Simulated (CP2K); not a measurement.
# SVWN5/def2-SVP run of C3H3NO (oxazole)

Aim: the energy change on altering one bond length of C3H3NO (oxazole) at SVWN5/def2-SVP, from 2 runs. 

The results are computed with CP2K 2026.2.

**What was measured.**

From NIST CCCBDB, for the gas: dipole moment 1.5 D.

How close the calculation comes is told below.

### Step 1. The system as given

C3H3NO: 8 atoms, total charge 0, spin state singlet. SMILES: `c1cocn1`. The coordinates come from a PBE0-D4/def2-TZVP relaxation.

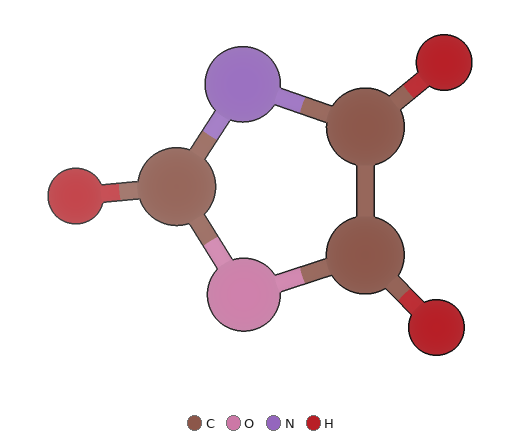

Viewed from a chosen angle; carbon brown, oxygen pink, nitrogen purple, hydrogen red.

### Step 2. The energy at SVWN5/def2-SVP

The input, mol.inp:

```
&GLOBAL
   PROJECT_NAME mol
   RUN_TYPE ENERGY
   PRINT_LEVEL MEDIUM
&END GLOBAL

&FORCE_EVAL
   METHOD QUICKSTEP
   &DFT
      BASIS_SET_FILE_NAME ./def2_svp.basis
      POTENTIAL_FILE_NAME POTENTIAL
      &QS
         METHOD GAPW
         EPS_DEFAULT 1.0E-10
      &END QS
      &MGRID
         CUTOFF 280
         REL_CUTOFF 50
         NGRIDS 4
      &END MGRID
      &POISSON
         PERIODIC NONE
         POISSON_SOLVER MULTIPOLE
      &END POISSON
      &SCF
         SCF_GUESS ATOMIC
         EPS_SCF 1.0E-06
         MAX_SCF 50
         &OT
            MINIMIZER DIIS
            PRECONDITIONER FULL_ALL
         &END OT
         &OUTER_SCF
            EPS_SCF 1.0E-06
            MAX_SCF 5
         &END OUTER_SCF
      &END SCF
      &XC
         &XC_FUNCTIONAL
            &LDA_X
            &END LDA_X
            &LDA_C_VWN
            &END LDA_C_VWN
         &END XC_FUNCTIONAL
      &END XC
      &PRINT
         &MOMENTS
            PERIODIC F
            REFERENCE COM
            MAX_MOMENT 1
         &END MOMENTS
         &MO_CUBES
            NLUMO 1
            NHOMO -1
            WRITE_CUBE F
         &END MO_CUBES
         &LOWDIN ON
         &END LOWDIN
         &HIRSHFELD OFF
         &END HIRSHFELD
      &END PRINT
   &END DFT
   &SUBSYS
      &CELL
         ABC 10.4 10.7 8.5
         PERIODIC NONE
      &END CELL
      &COORD
         UNIT bohr
         C     -0.1169740     1.7566894     0.7475757
         C      1.8961512     0.3709532     0.0266451
         O      1.0272551    -1.8727186    -0.8685181
         C     -1.4970410    -1.7092573    -0.6334362
         N     -2.2943165     0.3834254     0.3076474
         H     -0.1630834     3.6299749     1.5461739
         H      3.9100323     0.6523335     0.0137950
         H     -2.5874130    -3.3194929    -1.2455185
      &END COORD
      &TOPOLOGY
         &CENTER_COORDINATES
         &END CENTER_COORDINATES
      &END TOPOLOGY
      &KIND C
         BASIS_SET def2-SVP
         POTENTIAL ALL
         LEBEDEV_GRID 194
         RADIAL_GRID 100
      &END KIND
      &KIND O
         BASIS_SET def2-SVP
         POTENTIAL ALL
         LEBEDEV_GRID 194
         RADIAL_GRID 100
      &END KIND
      &KIND N
         BASIS_SET def2-SVP
         POTENTIAL ALL
         LEBEDEV_GRID 194
         RADIAL_GRID 100
      &END KIND
      &KIND H
         BASIS_SET def2-SVP
         POTENTIAL ALL
         LEBEDEV_GRID 194
         RADIAL_GRID 100
      &END KIND
   &END SUBSYS
&END FORCE_EVAL
```

Started as:

```sh
OMP_NUM_THREADS=1 cp2k.psmp -i mol.inp > mol.out 2>&1
```

What it wrote:

```text
CP2K| version string:                                       CP2K version 2026.2
[...]
 GLOBAL| Method name                                                        CP2K
[...]
 GLOBAL| Run type                                                         ENERGY
[...]
 DFT| Spin restricted Kohn-Sham (RKS) calculation                            RKS
 DFT| Multiplicity                                                             1
[...]
 DFT| Charge                                                                   0
[...]
 FUNCTIONAL| LDA_X:
[...]
 FUNCTIONAL| LDA_C_VWN:
[...]
 QS| Method:                                                                GAPW
[...]
 QS| Density cutoff [a.u.]:                                                140.0
[...]
 QS| Relative density cutoff [a.u.]:                                        25.0
[...]
                             - Atoms:                                          8
[...]
                             - Spherical basis functions:                     85
[...]
 Number of electrons:                                                         36
[...]
     1 OT DIIS     0.15E+00    0.5     0.54786424      -222.9282609568 -2.23E+02
[...]
    18 OT DIIS     0.15E+00    0.5     0.00000078      -243.8728464564 -1.73E-10
  *** SCF run converged in    18 steps ***
[...]
  Overlap energy of the core charge distribution:               0.00000867163425
  Self energy of the core charge distribution:               -212.27935870481494
  Core Hamiltonian energy:                                    -34.02989092007547
  Hartree energy:                                              74.68392005893237
  Exchange-correlation energy:                                -13.07562105225168
[...]
                     Mulliken Population Analysis
 #  Atom  Element  Kind  Atomic population                           Net charge
       1     C        1          6.042342                             -0.042342
       2     C        1          5.953187                              0.046813
       3     O        2          8.144974                             -0.144974
       4     C        1          5.926887                              0.073113
       5     N        3          7.112125                             -0.112125
       6     H        4          0.948876                              0.051124
       7     H        4          0.938927                              0.061073
       8     H        4          0.932683                              0.067317
 # Total charge                             36.000000                  0.000000
[...]
  Dipole moment [Debye]
    X=  0.1532229E+01 Y= -0.2134102E+00 Z= -0.1940270E+00  Total=      1.5591395
[...]
 HOMO - LUMO gap [eV] :    5.239990
 ENERGY| Total FORCE_EVAL ( QS ) energy [hartree]           -243.872846456379364
[...]
```

Run time: 37 s. Hardware: 1 thread of Arm Neoverse V1, shared host; peak memory 0.5 GiB.

### Step 3. The distorted shape at the same level

The input, job.inp:

```
&GLOBAL
  PROJECT_NAME job
  RUN_TYPE ENERGY
  PRINT_LEVEL MEDIUM
&END GLOBAL
&FORCE_EVAL
  METHOD Quickstep
  &DFT
    BASIS_SET_FILE_NAME ./def2_svp.basis
    POTENTIAL_FILE_NAME POTENTIAL
    &QS
      METHOD GAPW
      EPS_DEFAULT 1.0E-10
    &END QS
    &MGRID
      CUTOFF 280
      REL_CUTOFF 50
      NGRIDS 4
    &END MGRID
    &POISSON
      PERIODIC NONE
      POISSON_SOLVER MULTIPOLE
    &END POISSON
    &SCF
      SCF_GUESS ATOMIC
      EPS_SCF 1.0E-07
      MAX_SCF 100
      ADDED_MOS 10
      &DIAGONALIZATION
        ALGORITHM STANDARD
      &END DIAGONALIZATION
      &MIXING
        METHOD DIRECT_P_MIXING
        ALPHA 0.4
      &END MIXING
    &END SCF
    &XC
      &XC_FUNCTIONAL
        &LDA_X
        &END LDA_X
        &LDA_C_VWN
        &END LDA_C_VWN
      &END XC_FUNCTIONAL
    &END XC
    &PRINT
      &MOMENTS
        PERIODIC F
        REFERENCE COM
        MAX_MOMENT 1
      &END MOMENTS
      &MO ON
        ENERGIES T
        OCCUPATION_NUMBERS T
        NDIGITS 6
        &EACH
          QS_SCF 0
        &END EACH
        ADD_LAST NUMERIC
      &END MO
      &LOWDIN ON
      &END LOWDIN
      &HIRSHFELD OFF
      &END HIRSHFELD
    &END PRINT
  &END DFT
  &SUBSYS
    &CELL
      ABC 10.4 11.5 8.8
      PERIODIC NONE
    &END CELL
    &COORD
      UNIT bohr
      C     -0.0800866     0.2580856     0.1087084
      C      1.9330386    -1.1276506    -0.6122221
      O      1.0641426    -3.3713224    -1.5073854
      C     -1.4601536    -3.2078611    -1.2723035
      N     -2.2574290    -1.1151784    -0.3312199
      H     -0.1630834     3.6299749     1.5461739
      H      3.9469198    -0.8462704    -0.6250723
      H     -2.5505256    -4.8180967    -1.8843858
    &END COORD
    &TOPOLOGY
      &CENTER_COORDINATES
      &END CENTER_COORDINATES
    &END TOPOLOGY
    &KIND C
      BASIS_SET def2-SVP
      POTENTIAL ALL
      LEBEDEV_GRID 194
      RADIAL_GRID 100
    &END KIND
    &KIND O
      BASIS_SET def2-SVP
      POTENTIAL ALL
      LEBEDEV_GRID 194
      RADIAL_GRID 100
    &END KIND
    &KIND N
      BASIS_SET def2-SVP
      POTENTIAL ALL
      LEBEDEV_GRID 194
      RADIAL_GRID 100
    &END KIND
    &KIND H
      BASIS_SET def2-SVP
      POTENTIAL ALL
      LEBEDEV_GRID 194
      RADIAL_GRID 100
    &END KIND
  &END SUBSYS
&END FORCE_EVAL
```

Started as:

```sh
OMP_NUM_THREADS=1 cp2k.psmp -i job.inp -o job.out
```

What it wrote:

```text
CP2K| version string:                                       CP2K version 2026.2
[...]
 GLOBAL| Method name                                                        CP2K
[...]
 GLOBAL| Run type                                                         ENERGY
[...]
 DFT| Spin restricted Kohn-Sham (RKS) calculation                            RKS
 DFT| Multiplicity                                                             1
[...]
 DFT| Charge                                                                   0
[...]
 FUNCTIONAL| LDA_X:
[...]
 FUNCTIONAL| LDA_C_VWN:
[...]
 QS| Method:                                                                GAPW
[...]
 QS| Density cutoff [a.u.]:                                                140.0
[...]
 QS| Relative density cutoff [a.u.]:                                        25.0
[...]
                             - Atoms:                                          8
[...]
                             - Spherical basis functions:                     85
[...]
 Number of electrons:                                                         36
[...]
     1 P_Mix/Diag. 0.40E+00    0.5     0.43919694      -244.8563080797 -2.45E+02
[...]
    27 DIIS/Diag.  0.18E-06    0.5     0.00000010      -243.7469710475 -1.42E-13
  *** SCF run converged in    27 steps ***
[...]
  Overlap energy of the core charge distribution:               0.00000747341738
  Self energy of the core charge distribution:               -212.27935870481494
  Core Hamiltonian energy:                                    -34.40085812004538
  Hartree energy:                                              75.02992682855269
  Exchange-correlation energy:                                -12.90272806783296
[...]
                     Mulliken Population Analysis
 #  Atom  Element  Kind  Atomic population                           Net charge
       1     C        1          6.060785                             -0.060785
       2     C        1          5.976717                              0.023283
       3     O        2          8.143104                             -0.143104
       4     C        1          5.923436                              0.076564
       5     N        3          7.101137                             -0.101137
       6     H        4          0.936987                              0.063013
       7     H        4          0.931859                              0.068141
       8     H        4          0.925975                              0.074025
 # Total charge                             36.000000                 -0.000000
[...]
  Dipole moment [Debye]
    X=  0.1343521E+01 Y= -0.6607199E+00 Z= -0.3752204E+00  Total=      1.5434991
 ENERGY| Total FORCE_EVAL ( QS ) energy [hartree]           -243.746971047462324
[...]
```

Wall time 16 s (1 thread of Arm Neoverse V1, shared host); peak memory 0.54 GiB.

### Step 4. Results

Level: SVWN5/def2-SVP.

| quantity | value |
| --- | --- |
| first shape: total energy | -243.87285 Eh |
| first shape: dipole moment | 1.56 D |
| first shape: HOMO energy | -6.44 eV |
| first shape: LUMO energy | -1.20 eV |
| first shape: HOMO–LUMO gap | 5.24 eV |
| distorted shape: total energy | -243.74697 Eh |
| distorted shape: dipole moment | 1.54 D |
| distorted shape: HOMO energy | -6.58 eV |
| distorted shape: LUMO energy | -3.15 eV |
| distorted shape: HOMO–LUMO gap | 3.43 eV |
| energy change with the C1–H6 bond stretched from 1.078 to 1.940 Å | 3.425 eV |

**Reading.** One bond (distorted shape) is far stretched, which a spin-restricted single reference describes badly; a broken-symmetry solution may lie lower. With the C1–H6 bond stretched from 1.078 to 1.940 Å the energy rises by 3.43 eV (79 kcal/mol). The first shape isn't relaxed at this level, so the change isn't measured from a minimum. A restricted reference can't describe the breaking bond well at this length. Experiment gives 1.50 D for the dipole moment (NIST CCCBDB), so the computed value is 0.06 D (4 %) too high.
